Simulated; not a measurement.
Single-point calculation, with input and output: CH4BS (charge +1)

- system: CH4BS, charge +1
- method: RKS r2SCAN-D4/def2-TZVPP

The geometry comes from this level: PBE0-D4/def2-TZVP.

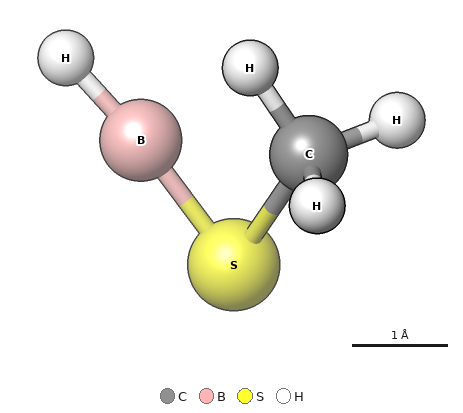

Fig. 1: The structure as given in the input (ball-and-stick view, seen at a tilt). Bond lengths as drawn: B–H 1.18 Å, B–S 1.66 Å, C–H 1.09 to 1.12 Å and C–S 1.88 Å.

**Input file**
```yaml
crystal:
  periodic: [false, false, false]
  atoms:
    - {symbol: C, position_ang: [-0.601344, 0.366389, -0.303842]}
    - {symbol: B, position_ang: [1.019750, -0.610838, 0.433039]}
    - {symbol: S, position_ang: [0.760054, -0.566546, -1.201419]}
    - {symbol: H, position_ang: [-1.539063, -0.145245, -0.506622]}
    - {symbol: H, position_ang: [-0.552304, 1.405119, -0.621396]}
    - {symbol: H, position_ang: [-0.484015, 0.374239, 0.810925]}
    - {symbol: H, position_ang: [1.327526, -0.723148, 1.562013]}
basis:
  gaussian: {orbitals: def2-TZVPP}
total_charge: 1
hamiltonian: {xc: r2scan, dispersion: d4}
```

Run on 2 threads of Arm Neoverse V1, 23 GiB of memory available, shared host.

Command:
```bash
dft run in.yaml --threads 2 --pin off --events-out ev --progress --plain --max-ram 4352MiB
```

**Log**
```
Functional definition: r2SCAN
  name "r2SCAN"
  cite "Furness, Kaplan, Ning, Perdew & Sun, J. Phys. Chem. Lett. 11, 8208 (2020) doi:10.1021/acs.jpclett.0c02405"
  cite "Furness, Kaplan, Ning, Perdew & Sun, J. Phys. Chem. Lett. 11, 9248 (2020) doi:10.1021/acs.jpclett.0c03077"
  parent r2scan
  parameter k0 = 0.174
  parameter k1 = 0.065
  parameter a1 = 4.9479
  exchange = r2scan_x(k0 = k0, k1 = k1, a1 = a1)
  correlation = r2scan_c
869 factors; their error is unknown
mean field evaluation 1: about -12593.3793 eV, gradient 6.8e1 eV
mean field evaluation 2: about -12578.7892 eV, gradient 9.4e1 eV
mean field evaluation 4: about -12603.8708 eV, gradient 1.0e1 eV
mean field evaluation 8: about -12604.1863 eV, gradient 2.1e-1 eV
mean field evaluation 16: about -12604.1689 eV, gradient 1.1e-4 eV
mean field -12604.16890040 eV, -463.1946636770 hartree, gradient 3.0e-5 eV, S^2 0.000000; 0 other end points of the search recorded, 0 dependent functions left out
reference -12604.16891088 eV, -463.1946640623 hartree; 15, 15 occupied and 145, 145 virtual orbitals, 869 factors
Total energy: -12604.19068457 eV, -463.1954642308 hartree
```

**Summary**

| quantity | value |
| --- | --- |
| outcome | converged |
| total energy | −12604.1907 eV |
| mean-field energy | −12604.1689 eV |
| dispersion energy | −0.0218 eV |
| SCF solution under orbital rotations | stable |
| wall time | 3.2 s (CPU time 5.8 s) |
| peak memory | 0.17 GiB |
